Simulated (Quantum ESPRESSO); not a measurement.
## Mn3ZnC: orders under uniaxial strain

Wanted: the trend of the moments of Mn3ZnC with uniaxial strain.

Program: Quantum ESPRESSO 7.5. Level of theory: PBE; plane waves with GBRV 1.5 PBE potentials, no spin-orbit coupling. Results are calculated unless marked as measured.

## Step 1: Starting point

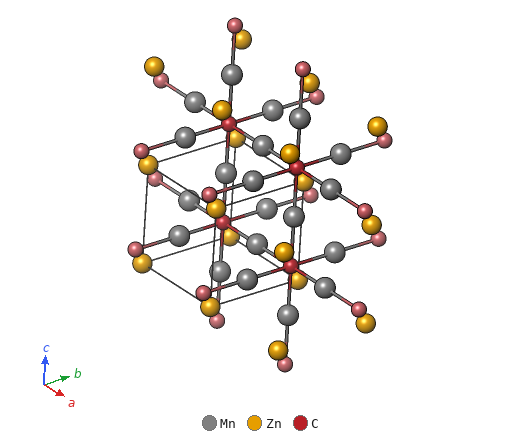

Start, viewed from a free direction; manganese grey, zinc orange, carbon red. 2×1×2 cells are drawn. Some periodic images of atoms are drawn too.

The cell comes from Materials Project 2023-11-01, a database of computed structures, and need not be the stable phase.

## Step 2: Factor along z 0.94, ferro +++

Lengths along Cartesian z scale by the factor. Atoms keep their fractional places. Seeded atoms are those given a starting moment.

pw.in reads:

```
&CONTROL
  calculation = 'scf'
  prefix = 'pwscf'
  outdir = './tmp'
  pseudo_dir = './pseudo'
  disk_io = 'nowf'
  tprnfor = .true.
  tstress = .true.
/
&SYSTEM
  ibrav = 0
  celldm(1) = 8
  nat = 5
  ntyp = 3
  ecutwfc = 40
  ecutrho = 280
  nbnd = 50
  occupations = 'smearing'
  smearing = 'fd'
  degauss = 0.01469973
  nspin = 2
  starting_magnetization(1) = 0.2333
  starting_magnetization(2) = 0
  starting_magnetization(3) = 0
/
&ELECTRONS
  conv_thr = 1d-08
  electron_maxstep = 150
  mixing_beta = 0.3
/
ATOMIC_SPECIES
Mn     54.9380 mn_pbe_v1.5.uspp.F.UPF
Zn     65.3800 zn_pbe_v1.uspp.F.UPF
C      12.0110 c_pbe_v1.2.uspp.F.UPF
CELL_PARAMETERS alat
   0.9154629394817    0.0000000000000    0.0000000000000
   0.0000000000000    0.9154629394817    0.0000000000000
   0.0000000000000    0.0000000000000    0.8605351631128
ATOMIC_POSITIONS crystal
Mn      0.0000000000    0.5000000000    0.5000000000
Mn      0.5000000000    0.5000000000    0.0000000000
Mn      0.5000000000    0.0000000000    0.5000000000
Zn      0.0000000000    0.0000000000    0.0000000000
C       0.5000000000    0.5000000000    0.5000000000
K_POINTS automatic
8 8 8 0 0 0
```

Launch:

```bash
OMP_NUM_THREADS=1 mpirun -n 2 pw.x -nk 2 -in pw.in > pw.out
```

What it wrote:

```text
Program PWSCF v.7.5 starts

     Message from routine setup:
     using ibrav=0 with symmetry is DISCOURAGED, use correct ibrav instead

     K-points division:     npool     =       2
     Subspace diagonalization in iterative solution of the eigenvalue problem:

     bravais-lattice index     =            0
     lattice parameter (alat)  =       8.0000  a.u.
     unit-cell volume          =     369.2497 (a.u.)^3
     number of atoms/cell      =            5
     number of atomic types    =            3
     number of electrons       =        69.00
     number of Kohn-Sham states=           50
     kinetic-energy cutoff     =      40.0000  Ry
     charge density cutoff     =     280.0000  Ry
     scf convergence threshold =      1.0E-08
     mixing beta               =       0.3000
     number of iterations used =            8  plain     mixing
     Exchange-correlation= SLA  PW   PBE  PBE
                           (   1   4   3   4   0   0   0)

     celldm(1)=   8.000000  celldm(2)=   0.000000  celldm(3)=   0.000000
     celldm(4)=   0.000000  celldm(5)=   0.000000  celldm(6)=   0.000000

     crystal axes: (cart. coord. in units of alat)
               a(1) = (   0.915463   0.000000   0.000000 )
               a(2) = (   0.000000   0.915463   0.000000 )
               a(3) = (   0.000000   0.000000   0.860535 )

     reciprocal axes: (cart. coord. in units 2 pi/alat)
               b(1) = (  1.092344  0.000000  0.000000 )
               b(2) = (  0.000000  1.092344  0.000000 )
               b(3) = (  0.000000  0.000000  1.162068 )

     PseudoPot. # 1 for Mn read from file:
     mn_pbe_v1.5.uspp.F.UPF
     Pseudo is Ultrasoft + core correction, Zval = 15.0

     PseudoPot. # 2 for Zn read from file:
     zn_pbe_v1.uspp.F.UPF
     Pseudo is Ultrasoft, Zval = 20.0

     PseudoPot. # 3 for C  read from file:
     c_pbe_v1.2.uspp.F.UPF
     Pseudo is Ultrasoft + core correction, Zval =  4.0

     atomic species   valence    mass     pseudopotential
     Mn               15.00    54.93800     Mn( 1.00)
     Zn               20.00    65.38000     Zn( 1.00)
     C                 4.00    12.01100     C ( 1.00)

     Starting magnetic structure
     atomic species   magnetization
     Mn              0.233
     Zn              0.000
     C               0.000

     16 Sym. Ops., with inversion, found

   Cartesian axes

     site n.     atom                  positions (alat units)
         1        Mn     tau(   1) = (   0.0000000   0.4577315   0.4302676  )
         2        Mn     tau(   2) = (   0.4577315   0.4577315   0.0000000  )
         3        Mn     tau(   3) = (   0.4577315   0.0000000   0.4302676  )
         4        Zn     tau(   4) = (   0.0000000   0.0000000   0.0000000  )
         5        C      tau(   5) = (   0.4577315   0.4577315   0.4302676  )

     number of k points=    75  Fermi-Dirac smearing, width (Ry)=  0.0147
                       cart. coord. in units 2pi/alat
        k(    1) = (   0.0000000   0.0000000   0.0000000), wk =   0.0019531
        k(    2) = (   0.0000000   0.0000000   0.1452584), wk =   0.0039062
        k(    3) = (   0.0000000   0.0000000   0.2905169), wk =   0.0039062
        k(    4) = (   0.0000000   0.0000000   0.4357753), wk =   0.0039062
        k(    5) = (   0.0000000   0.0000000  -0.5810338), wk =   0.0019531
        [... 70 further k-points ...]

     Dense  grid:    29253 G-vectors     FFT dimensions: (  40,  40,  40)

     Smooth grid:    12603 G-vectors     FFT dimensions: (  30,  30,  27)

     Check: negative core charge=   -0.000059
     Generating pointlists ...
     new r_m :   0.1775 (alat units)  1.4199 (a.u.) for type    1
     new r_m :   0.2591 (alat units)  2.0731 (a.u.) for type    2
     new r_m :   0.1775 (alat units)  1.4199 (a.u.) for type    3

     Initial potential from superposition of free atoms

     starting charge      67.4996, renormalised to      69.0000
     Starting wfcs are   56 randomized atomic wfcs

     Self-consistent Calculation

     iteration #  1     ecut=    40.00 Ry     beta= 0.30
     Davidson diagonalization with overlap
     ethr =  1.00E-02,  avg # of iterations =  3.3

     total energy              =   -1096.65560999 Ry
     estimated scf accuracy    <      24.36654652 Ry

     total magnetization       =     6.94 Bohr mag/cell
     absolute magnetization    =     7.21 Bohr mag/cell

     iteration #  2     ecut=    40.00 Ry     beta= 0.30
     Davidson diagonalization with overlap
     ethr =  1.00E-02,  avg # of iterations =  2.3

     total energy              =   -1106.01383820 Ry
     estimated scf accuracy    <      13.89305815 Ry

     total magnetization       =     5.41 Bohr mag/cell
     absolute magnetization    =     5.80 Bohr mag/cell

     [... further iterations left out ...]

     iteration # 20     ecut=    40.00 Ry     beta= 0.30
     Davidson diagonalization with overlap
     ethr =  2.04E-11,  avg # of iterations =  2.0

     total energy              =   -1106.68606839 Ry
     estimated scf accuracy    <       0.00000001 Ry

     total magnetization       =     5.74 Bohr mag/cell
     absolute magnetization    =     6.34 Bohr mag/cell

     iteration # 21     ecut=    40.00 Ry     beta= 0.30
     Davidson diagonalization with overlap
     ethr =  1.75E-11,  avg # of iterations =  2.1

     Magnetic moment per site  (integrated on atomic sphere of radius R)
     atom   1 (R=0.177)  charge= 11.6209  magn=  1.7896
     atom   2 (R=0.177)  charge= 11.6408  magn=  1.4051
     atom   3 (R=0.177)  charge= 11.6209  magn=  1.7896
     atom   4 (R=0.259)  charge= 18.8170  magn= -0.0454
     atom   5 (R=0.177)  charge=  2.8078  magn= -0.1263

     End of self-consistent calculation

     Number of k-points >= 100: set verbosity='high' to print the bands.

     the Fermi energy is    16.8604 ev

!    total energy              =   -1106.68606840 Ry
     estimated scf accuracy    <          1.5E-09 Ry
     smearing contrib. (-TS)   =      -0.04171496 Ry
     internal energy E=F+TS    =   -1106.64435345 Ry

     The total energy is F=E-TS. E is the sum of the following terms:
     one-electron contribution =    -616.52455021 Ry
     hartree contribution      =     345.39649354 Ry
     xc contribution           =    -125.72024370 Ry
     ewald contribution        =    -709.79605308 Ry

     total magnetization       =     5.74 Bohr mag/cell
     absolute magnetization    =     6.34 Bohr mag/cell

     convergence has been achieved in  21 iterations

     Forces acting on atoms (cartesian axes, Ry/au):

     atom    1 type  1   force =     0.00000000    0.00000000    0.00000000
     atom    2 type  1   force =     0.00000000    0.00000000    0.00000000
     atom    3 type  1   force =     0.00000000    0.00000000    0.00000000
     atom    4 type  2   force =     0.00000000    0.00000000    0.00000000
     atom    5 type  3   force =     0.00000000    0.00000000    0.00000000

     Total force =     0.000000     Total SCF correction =     0.000000

     Computing stress (Cartesian axis) and pressure

          total   stress  (Ry/bohr**3)                   (kbar)     P=       87.47
   0.00023277   0.00000000   0.00000000           34.24        0.00        0.00
   0.00000000   0.00023277   0.00000000            0.00       34.24        0.00
   0.00000000   0.00000000   0.00131830            0.00        0.00      193.93

=------------------------------------------------------------------------------=
   JOB DONE.
=------------------------------------------------------------------------------=
```

Wall time 2.2 min (2 MPI ranks of AMD EPYC 7B13 (Zen 3), shared host); peak memory 0.43 GiB.

Spin moment in the atom's sphere by atom:

```csv
atom,spin moment in the atom's sphere (μB)
Mn1,1.79
Mn2,1.41
Mn3,1.79
Zn4,-0.05
C5,-0.13
```

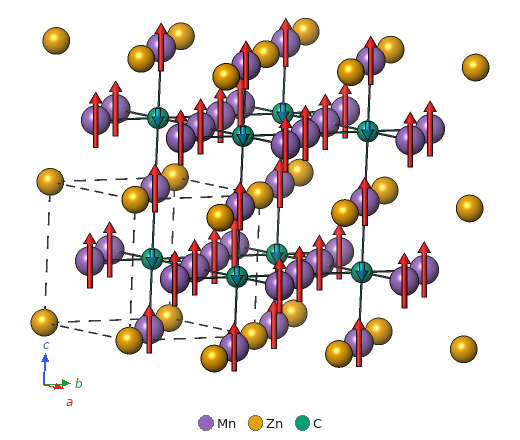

Spin moment in the atom's sphere as arrows, the longest 1.79 μB. Up and down stand for the sign. Arrows give size and sign along the axis of quantisation, drawn up and down the page. Each arrow also spans its atom, so small moments look longer than they are. The two directions have two colours. 2×2×2 cells are drawn. Some periodic images of atoms are drawn too.

This step gave:

| Quantity | Value |
| --- | --- |
| smearing term TS | 0.5676 eV |
| pressure | 8.747 GPa |
| magnetization | 5.743 μB |
| absolute magnetization | 6.339 μB |
| final state | ferromagnetic |

## Step 3: Factor along z 0.94, ferri ++-

pw.in: that of step 2 with these lines changed.

```diff
@@ -13,6 +13,6 @@
   nat = 5
-  ntyp = 3
+  ntyp = 4
   ecutwfc = 40
   ecutrho = 280
-  nbnd = 50
+  nbnd = 47
   occupations = 'smearing'
@@ -22,4 +22,5 @@
   starting_magnetization(1) = 0.2333
-  starting_magnetization(2) = 0
+  starting_magnetization(2) = -0.2333
   starting_magnetization(3) = 0
+  starting_magnetization(4) = 0
 /
@@ -31,3 +32,4 @@
 ATOMIC_SPECIES
-Mn     54.9380 mn_pbe_v1.5.uspp.F.UPF
+Mn1    54.9380 mn_pbe_v1.5.uspp.F.UPF
+Mn2    54.9380 mn_pbe_v1.5.uspp.F.UPF
 Zn     65.3800 zn_pbe_v1.uspp.F.UPF
@@ -39,5 +41,5 @@
 ATOMIC_POSITIONS crystal
-Mn      0.0000000000    0.5000000000    0.5000000000
-Mn      0.5000000000    0.5000000000    0.0000000000
-Mn      0.5000000000    0.0000000000    0.5000000000
+Mn1     0.0000000000    0.5000000000    0.5000000000
+Mn1     0.5000000000    0.5000000000    0.0000000000
+Mn2     0.5000000000    0.0000000000    0.5000000000
 Zn      0.0000000000    0.0000000000    0.0000000000
```

What it wrote:

```text
     [... lines left out ...]
Program PWSCF v.7.5 starts
     [... lines left out ...]
     number of atoms/cell      =            5
     [... lines left out ...]
     number of electrons       =        69.00
     number of Kohn-Sham states=           47
     kinetic-energy cutoff     =      40.0000  Ry
     charge density cutoff     =     280.0000  Ry
     scf convergence threshold =      1.0E-08
     [... lines left out ...]
      8 Sym. Ops., with inversion, found
     [... lines left out ...]
     number of k points=   125  Fermi-Dirac smearing, width (Ry)=  0.0147
     [... lines left out ...]
     iteration # 28     ecut=    40.00 Ry     beta= 0.30
     [... lines left out ...]
     Magnetic moment per site  (integrated on atomic sphere of radius R)
     atom   1 (R=0.177)  charge= 11.6147  magn=  1.6051
     atom   2 (R=0.177)  charge= 11.6307  magn=  0.9458
     atom   3 (R=0.189)  charge= 11.9783  magn= -1.8825
     atom   4 (R=0.259)  charge= 18.8174  magn= -0.0138
     atom   5 (R=0.177)  charge=  2.8097  magn= -0.0241
     [... lines left out ...]
     the Fermi energy is    16.8760 ev
!    total energy              =   -1106.67759944 Ry
     estimated scf accuracy    <          4.1E-09 Ry
     smearing contrib. (-TS)   =      -0.04799653 Ry
     [... lines left out ...]
     total magnetization       =     0.83 Bohr mag/cell
     absolute magnetization    =     5.54 Bohr mag/cell
     convergence has been achieved in  28 iterations
     [... lines left out ...]
     Total force =     0.000000     Total SCF correction =     0.000000
     [... lines left out ...]
          total   stress  (Ry/bohr**3)                   (kbar)     P=       75.55
     [... lines left out ...]
```

Wall time 4.4 min (2 MPI ranks); peak memory 0.54 GiB; 8.8 min of CPU time.

Spin moment in the atom's sphere by atom:

```csv
atom,spin moment in the atom's sphere (μB)
Mn1,1.61
Mn2,0.95
Mn3,-1.88
Zn4,-0.01
C5,-0.02
```

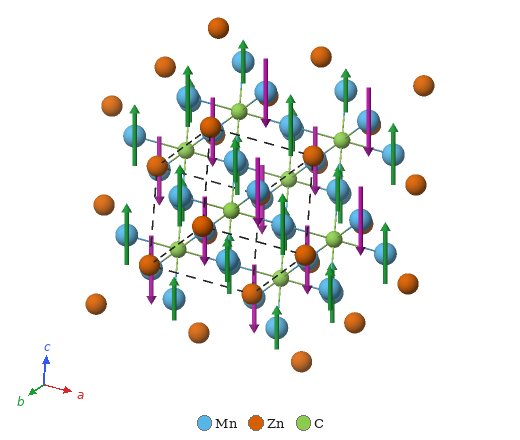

Spin moment in the atom's sphere as arrows, the longest 1.88 μB. Up and down stand for the sign. Arrows give size and sign along the axis of quantisation, drawn up and down the page. The two directions have two colours. 2×2×2 cells are drawn. Some periodic images of atoms are drawn too.

Numbers from this step:

```
smearing term TS       : 0.6530 eV
pressure               : 7.555 GPa
magnetization          : 0.833 μB
absolute magnetization : 5.544 μB
final state            : ferrimagnetic
```

## Step 4: Factor along z 0.94, no spin polarisation

pw.in reads:

```
&CONTROL
  calculation = 'scf'
  prefix = 'pwscf'
  outdir = './tmp'
  pseudo_dir = './pseudo'
  disk_io = 'nowf'
  tprnfor = .true.
  tstress = .true.
/
&SYSTEM
  ibrav = 0
  celldm(1) = 8
  nat = 5
  ntyp = 3
  ecutwfc = 40
  ecutrho = 280
  nbnd = 45
  occupations = 'smearing'
  smearing = 'fd'
  degauss = 0.01469973
/
&ELECTRONS
  conv_thr = 1d-08
  electron_maxstep = 150
  mixing_beta = 0.3
/
ATOMIC_SPECIES
Mn     54.9380 mn_pbe_v1.5.uspp.F.UPF
Zn     65.3800 zn_pbe_v1.uspp.F.UPF
C      12.0110 c_pbe_v1.2.uspp.F.UPF
CELL_PARAMETERS alat
   0.9154629394817    0.0000000000000    0.0000000000000
   0.0000000000000    0.9154629394817    0.0000000000000
   0.0000000000000    0.0000000000000    0.8605351631128
ATOMIC_POSITIONS crystal
Mn      0.0000000000    0.5000000000    0.5000000000
Mn      0.5000000000    0.5000000000    0.0000000000
Mn      0.5000000000    0.0000000000    0.5000000000
Zn      0.0000000000    0.0000000000    0.0000000000
C       0.5000000000    0.5000000000    0.5000000000
K_POINTS automatic
8 8 8 0 0 0
```

What it wrote:

```text
     [... lines left out ...]
Program PWSCF v.7.5 starts
     [... lines left out ...]
     number of atoms/cell      =            5
     [... lines left out ...]
     number of electrons       =        69.00
     number of Kohn-Sham states=           45
     kinetic-energy cutoff     =      40.0000  Ry
     charge density cutoff     =     280.0000  Ry
     scf convergence threshold =      1.0E-08
     [... lines left out ...]
     16 Sym. Ops., with inversion, found
     [... lines left out ...]
     number of k points=    75  Fermi-Dirac smearing, width (Ry)=  0.0147
     [... lines left out ...]
     iteration # 15     ecut=    40.00 Ry     beta= 0.30
     [... lines left out ...]
     the Fermi energy is    16.6861 ev
!    total energy              =   -1106.65327108 Ry
     estimated scf accuracy    <          1.6E-09 Ry
     smearing contrib. (-TS)   =      -0.07427117 Ry
     [... lines left out ...]
     convergence has been achieved in  15 iterations
     [... lines left out ...]
     Total force =     0.000000     Total SCF correction =     0.000000
     [... lines left out ...]
          total   stress  (Ry/bohr**3)                   (kbar)     P=       -6.83
     [... lines left out ...]
```

The job ended after 46 s (2 MPI ranks; peak memory 0.32 GiB).

Read from the output:

```
smearing term TS : 1.011 eV
pressure         : -0.6831 GPa
final state      : non-magnetic (no spin polarisation)
```

## Step 5: Factor along z 1.06, ferro +++

pw.in: that of step 4 with these lines changed.

```diff
@@ -16,3 +16,3 @@
   ecutrho = 280
-  nbnd = 45
+  nbnd = 50
   occupations = 'smearing'
@@ -20,2 +20,6 @@
   degauss = 0.01469973
+  nspin = 2
+  starting_magnetization(1) = 0.2333
+  starting_magnetization(2) = 0
+  starting_magnetization(3) = 0
 /
@@ -33,3 +37,3 @@
    0.0000000000000    0.9154629394817    0.0000000000000
-   0.0000000000000    0.0000000000000    0.8605351631128
+   0.0000000000000    0.0000000000000    0.9703907158506
 ATOMIC_POSITIONS crystal
```

What it wrote:

```text
     [... lines left out ...]
Program PWSCF v.7.5 starts
     [... lines left out ...]
     number of atoms/cell      =            5
     [... lines left out ...]
     number of electrons       =        69.00
     number of Kohn-Sham states=           50
     kinetic-energy cutoff     =      40.0000  Ry
     charge density cutoff     =     280.0000  Ry
     scf convergence threshold =      1.0E-08
     [... lines left out ...]
     16 Sym. Ops., with inversion, found
     [... lines left out ...]
     number of k points=    75  Fermi-Dirac smearing, width (Ry)=  0.0147
     [... lines left out ...]
     iteration # 18     ecut=    40.00 Ry     beta= 0.30
     [... lines left out ...]
     Magnetic moment per site  (integrated on atomic sphere of radius R)
     atom   1 (R=0.189)  charge= 11.9714  magn=  2.0581
     atom   2 (R=0.189)  charge= 11.9582  magn=  2.4679
     atom   3 (R=0.189)  charge= 11.9714  magn=  2.0581
     atom   4 (R=0.267)  charge= 18.8524  magn= -0.0931
     atom   5 (R=0.189)  charge=  3.0071  magn= -0.1905
     [... lines left out ...]
     the Fermi energy is    14.7165 ev
!    total energy              =   -1106.68461003 Ry
     estimated scf accuracy    <          3.9E-09 Ry
     smearing contrib. (-TS)   =      -0.03818081 Ry
     [... lines left out ...]
     total magnetization       =     7.25 Bohr mag/cell
     absolute magnetization    =     8.15 Bohr mag/cell
     convergence has been achieved in  18 iterations
     [... lines left out ...]
     Total force =     0.000000     Total SCF correction =     0.000000
     [... lines left out ...]
          total   stress  (Ry/bohr**3)                   (kbar)     P=      -82.88
     [... lines left out ...]
```

The job ended after 2.1 min (2 MPI ranks; peak memory 0.47 GiB).

Read from the output:

| Property | Result |
| --- | --- |
| smearing term TS | 0.5195 eV |
| pressure | -8.288 GPa |
| magnetization | 7.253 μB |
| absolute magnetization | 8.15 μB |
| final state | ferromagnetic |
| largest moment | 2.468 μB |

## Step 6: Trends

The runs not shown differ from these in the moved quantity alone.

Ferrimagnetic means that a moment over 0.15 μB on a transition or rare-earth metal, induced ones included, opposes the net moment. States, by row:

```csv
c axis,ferro +++,ferri ++-,no spin polarisation
0.94,ferromagnetic,ferrimagnetic,non-magnetic
0.97,ferromagnetic,ferrimagnetic,non-magnetic
1,ferromagnetic,ferrimagnetic,non-magnetic
1.03,ferromagnetic,ferrimagnetic,non-magnetic
1.06,ferromagnetic,ferrimagnetic,non-magnetic
```

Table of largest site moment by c axis:

| c axis (factor) | ferro +++ (μB) | ferri ++- (μB) |
| --- | --- | --- |
| 0.9400 | 1.79 | 1.88 |
| 0.9700 | 1.89 | 1.96 |
| 1.0000 | 1.98 | 2.03 |
| 1.0300 | 2.24 | 2.07 |
| 1.0600 | 2.47 | 2.31 |

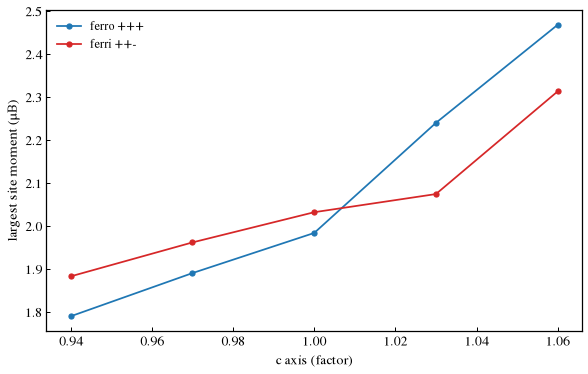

Largest site moment, plotted against c axis.

Table of energy less that of the parallel start by c axis; values in meV a seeded atom:

```csv
c axis (factor),ferri ++-,no spin polarisation
0.9400,38.4,149
0.9700,42.9,173
1.0000,50.4,209
1.0300,59.8,255
1.0600,65.1,308
```

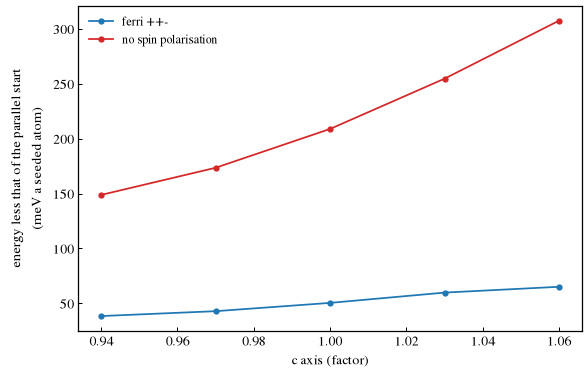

Energy less that of the parallel start, plotted against c axis.

Table of energy over the lowest by c axis; values in meV an atom:

```csv
c axis (factor),ferro +++,ferri ++-,no spin polarisation
0.9400,32.2,55.2,121
0.9700,4.43,30.1,109
1.0000,0,30.2,125
1.0300,11.9,47.7,165
1.0600,36.1,75.2,221
```

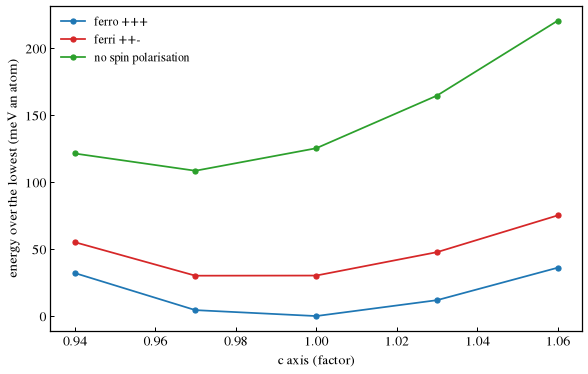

Energy over the lowest against c axis.

## Step 7: What came out

- moment, parallel start: 1.79 to 2.47 μB
- states met from these starts: ferrimagnetic and ferromagnetic

The moment of the parallel start goes from 1.79 μB at 0.94 to 2.47 μB at 1.06. The net moment of the cell goes from 5.74 to 7.25 μB. The radius of the spheres follows the nearest distance, so part of the change of the site moments is the spheres'. The largest moment of the start ferri ++- lies between 1.88 and 2.31 μB. The start ferri ++- lies over the parallel one at every finished point, by 38.4 to 65.1 meV a seeded atom. Energies are free energies at an electronic temperature of 2320 K, which lowers moments and differences where the moments are itinerant.

[Logs and program files are shortened in this print: banners, set-up blocks, solver, clock and traceback lines can be left out without a mark of their own.]

[Logs are printed without paths, hosts, clocks, repeated set-up lines and the standing remarks that a program may print on its own settings, such as how far it seeks lower states.]

[Hosts, paths, dates, database ids (printed as entryN), source tags and the programs' standing remarks are cut or masked in the printed files.]

[Where a cell is said to come from a database of computed structures, the database is the Materials Project.]
